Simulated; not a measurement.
# Single-point calculation of LiMg

- system: LiMg (I-4m2, 2 atoms in the cell)
- method: DFT, PBE, dispersion d3bj, plane waves, PAW, no spin polarisation

The structure derives from a Materials Project entry. Figures and captions count atoms from 1; the log counts them from 0 in places.

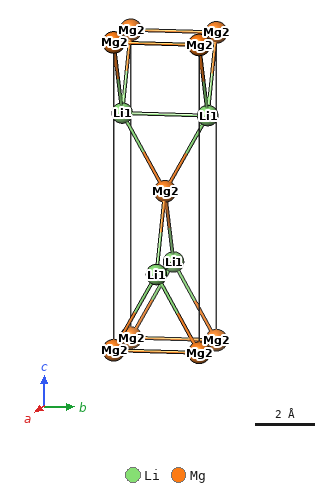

Figure 1. The structure as given in the input (ball-and-stick view of the cell 2 times as large as that of the calculation, set on its symmetry axes, seen slightly off an axis; atoms are numbered from 1 in the order of the input). Near neighbours in the crystal (not all of them lie inside the picture): Li has 4 Li at 2.96 Å and 4 Mg at 3.03 Å; Mg has 4 Li at 3.03 Å and 4 Mg at 2.96 Å.

### Results in brief

```json
{"quantity": "outcome", "value": "converged"}
{"quantity": "space group (tolerance 0.01 Å)", "value": "I-4m2 (119)"}
{"quantity": "electrons treated", "value": "13"}
{"quantity": "free energy", "value": "−2128.6189 eV"}
{"quantity": "Fermi energy", "value": "3.050 eV"}
{"quantity": "gap on the k-point mesh", "value": "none (metallic)"}
{"quantity": "pressure", "value": "−1.46 GPa"}
{"quantity": "largest force (length of the vector)", "value": "under 0.001 eV/Å"}
{"quantity": "hardware", "value": "2 threads of Arm Neoverse V1, 24 GiB of memory available, shared host"}
{"quantity": "wall time", "value": "6.8 s (CPU time 13 s)"}
{"quantity": "peak memory", "value": "0.47 GiB"}
```

### Notes

Settings chosen away from the usual ones: hamiltonian.dispersion set to d3bj; kpoints.mp_grid.shift set to [0.5, 0.5, 0.5].

### The input
```yaml
crystal:
  lattice:
    - [-1.4817335563, 1.4817335563, 5.2898853349]
    - [1.4817335563, -1.4817335563, 5.2898853349]
    - [1.4817335563, 1.4817335563, -5.2898853349]
  atoms:
    - { symbol: Li, position: [0.75, 0.25, 0.5] }
    - { symbol: Mg, position: [0.0, 0.0, 0.0] }
basis:
  ecutwfc: 420
kpoints:
  mp_grid: { grid: [16, 16, 16], shift: [0.5, 0.5, 0.5] }
hamiltonian:
  xc: pbe
  dispersion: d3bj
scf:
  occupations: { method: gaussian, width: 0.1 }
output:
  forces: true
  eigenvalues: true
  stress: true
```

Launch command:
```bash
dft run input.yaml --threads 2 --pin off --max-ram 5120MiB --backend cpu --events-out ev --progress --plain --runs-dir out
```

### Output
```
basis.fft_grid_basis auto: the FFT boxes are laid along the combinations [[1, 0, 1], [0, 1, 1], [0, 0, 1]] of the cell's own vectors, 2.963, 2.963 and 5.690 Å long. The dense box has 20×20×40 points. Along the cell's own vectors, as sized, it would have 40×40×40, 4.00 times as many. Of the 8 symmetry operations that the crystal satisfies within crystal.symmetry.tolerance (time reversal apart; of a slab, those that keep its plane) the dense box along the cell's own vectors carries 8, and the one as laid loses 6 of those. basis.fft_grid_basis: typed keeps the cell's own vectors: state it where this run's energies or levels are differenced outside the engine with another run's, or held beside a run that keeps those vectors.
Engine: dft, aarch64-unknown-linux-gnu
Pseudopotentials: kind: paw
Pseudopotential: Li, paw, valence charge 3, recommended cutoff 420 eV (normal), Li.paw
Pseudopotential: Mg, paw, valence charge 10, recommended cutoff 420 eV (normal), Mg.paw
Functional definition: PBE
  parameter kappa = 0.804
  parameter beta = 0.06672455060314922
  exchange = pbe_x(kappa = kappa, mu = beta*pi^2/3)
  correlation = pbe_c(beta = beta)
Crystal: 2 atoms, lattice volume = 46.456 Å³
Basis set: ecut = 420 eV, 885 PW (Γ), FFT grids on a1+a3, a2+a3, a3, exchange–correlation on 40×40×80 points (8 copies of the dense FFT grid, shifted against one another)
Bands: 11, of which v1, the nominal top of the filled ones, is band 7 counted from 1 (6 counted from 0)
Symmetry: 8 space group operations
Space group: I-4m2 (ITA 119), of the structure as read, at distance tolerance 3.6e-5 Å
k-points: 344 of 4096 (time reversal used)
Non-local potential: Li, projectors of the file, l = 0: 3, l = 1: 2, l = 2: 1
Non-local potential: Mg, projectors of the file, l = 0: 3, l = 1: 2, l = 2: 1
PAW form: soft (Blöchl's): semilocal exchange-correlation on the pseudo side does not see the compensation charge
PAW one-centre angular grid: Li, 110 points (default); XC on 64 Gauss nodes
PAW one-centre angular grid: Mg, 110 points (default); XC on 64 Gauss nodes
Initial density: superposition of atomic densities (neutral atoms: chi_scale 0, normalization atom), corrected by the library's trained network
Initial wavefunctions: pseudopotential atomic-orbital guess
Functional: x = pbe(κ = 0.804, μ = 0.2195149727645171), c = pbe(β = 0.06672455060314922)
SCF iter   1: F=—  HF=-2128.619488 eV  |F-HF|=—  |Δ(HF+E_count)|=         —  Δρ=1.20e-3  dr2=1.68e-3  ethr=1.77e-3  ⟨swp⟩=5.1  Hψ=22331  notcnv=0
preconditioner: auto → Kerker (q_TF=auto, 2.207 Å⁻¹)  [metal: Δε(μ)=0.003 eV  Ē_g=6.771 eV  σ=0.100 eV  W_gap=0.01  n_scr=10 (ndim 8)  ℏωp=9.4 eV  f_vac=0.000  D(μ)=0.90/eV (n_scr^D=2)]
SCF iter   2: F=—  HF=-2128.619123 eV  |F-HF|=—  |Δ(HF+E_count)|=   3.66e-4  Δρ=8.93e-4  dr2=1.07e-3  ethr=1.29e-5  ⟨swp⟩=2.0  Hψ=7578  notcnv=0
SCF iter   3: F=—  HF=-2128.618962 eV  |F-HF|=—  |Δ(HF+E_count)|=   1.61e-4  Δρ=4.24e-4  dr2=7.98e-5  ethr=8.26e-6  ⟨swp⟩=1.4  Hψ=4225  notcnv=0
SCF iter   4: F=—  HF=-2128.618930 eV  |F-HF|=—  |Δ(HF+E_count)|=   3.18e-5  Δρ=2.24e-4  dr2=1.73e-5  ethr=6.13e-7  ⟨swp⟩=2.6  Hψ=5879  notcnv=0
SCF iter   5: F=—  HF=-2128.618919 eV  |F-HF|=—  |Δ(HF+E_count)|=   1.13e-5  Δρ=4.69e-5  dr2=1.29e-6  ethr=1.33e-7  ⟨swp⟩=2.0  Hψ=5463  notcnv=0
SCF iter   6: F=—  HF=-2128.618919 eV  |F-HF|=—  |Δ(HF+E_count)|=   4.15e-8  Δρ=1.85e-5  dr2=2.28e-7  ethr=9.90e-9  ⟨swp⟩=1.2  Hψ=3754  notcnv=0
SCF iter   7: F=-2128.618919 eV  HF=-2128.618919 eV  |F-HF|=2.52e-8  |Δ(HF+E_count)|=   8.06e-8  Δρ=6.46e-6  dr2=2.38e-8  ethr=7.69e-10  ⟨swp⟩=5.0  Hψ=13509  notcnv=0
SCF 1 converged in 7 iterations: F = -2128.618919 eV  dr2 = 2.38e-8
  greatest PAW one-centre occupation: 1.000 electrons in one spin orbital (limit 2), on the Mg atom at site 1 (counted from 0), in its partial waves of l = 0
SCF converged after 7 iterations
Free energy (F): -2128.618919 eV
Harris-Foulkes:  -2128.618919 eV  (|F-HF|=2.52e-8)
Internal energy: -2128.614300 eV  (E = F + TS)
E sigma→0 (E₀):  -2128.616610 eV
Entropy (-TS):   -0.004619 eV (-2.309 meV/atom)
Fermi energy:    3.049758 eV
--- Per-component energies (eV) ---
  E_band       = -469.818293
  E_kinetic    = 95.465865
  E_local      = -1982.776563  (includes V_loc(G=0)·N_el)
  E_nonlocal   = 62.750899
  E_hartree    = 722.541373
  E_xc         = -38.120098
  E_vxc        = -49.140070  (∫ρ·V_xc dr)
  E_paw        = -313.656221  (= ΣΔE_a)
  E_vpaw       = -41.195492  (= ΣTr[D̂ρ^β])
  E_aug_tail   = 0.000010  (compensation charges beyond the density's cutoff)
  E_ewald      = -674.402773
  E_disp       = -0.416791  (pairwise vdW)
  E_smearing   = -0.004619  (= −TS)
  E_closure    = 0.000000  (closes the sum)
  Σ components = -2128.618919   (vs F -2128.618919, Δ=0.00e0)
--- Forces (eV/Å), atoms counted from 1 ---
  atom   1  Li     0.00000000     0.00000000     0.00000000
  atom   2  Mg     0.00000000    -0.00000000     0.00000000
  max |Σ_I F_I| component: 1.62e-17 eV/Å
--- Stress (GPa, compression-positive) ---
       -1.509768       0.000000       0.000000
        0.000000      -1.509768       0.000000
       -0.000000       0.000000      -1.367987
  P = ⅓ Tr σ = -1.4625 GPa (-14.625 kbar)
--- Band table (eV; the first three rows and the last of 344) ---
  k-point 0: bands = ["-73.0503", "-43.7525", "-39.8002", "-39.7906", "-39.7906", "-2.3460", "2.1427", "3.9871", "11.1492", "12.3812", "13.0408"]
  k-point 1: bands = ["-73.0497", "-43.7506", "-39.7994", "-39.7945", "-39.7942", "-1.9632", "2.5134", "4.2589", "9.7175", "10.8303", "11.7333"]
  k-point 2: bands = ["-73.0488", "-43.7479", "-39.8001", "-39.7996", "-39.7983", "-1.3291", "3.1272", "4.7078", "8.4567", "9.4526", "10.4395"]
  k-point 343: bands = ["-73.0504", "-43.7528", "-39.8003", "-39.7907", "-39.7892", "-1.9892", "0.1759", "8.1582", "9.5493", "11.2415", "12.6980"]
```

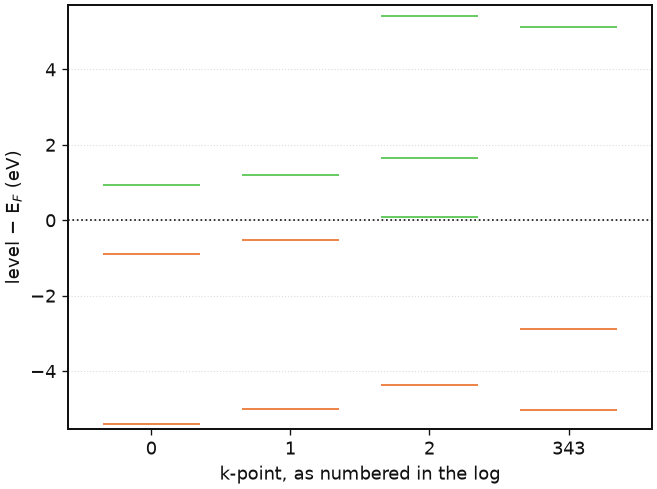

Figure 2. Kohn–Sham levels near the Fermi level (dotted) at the few k-points that the log prints; levels within 0.02 eV of each other stand side by side. The system is metallic on the full mesh.
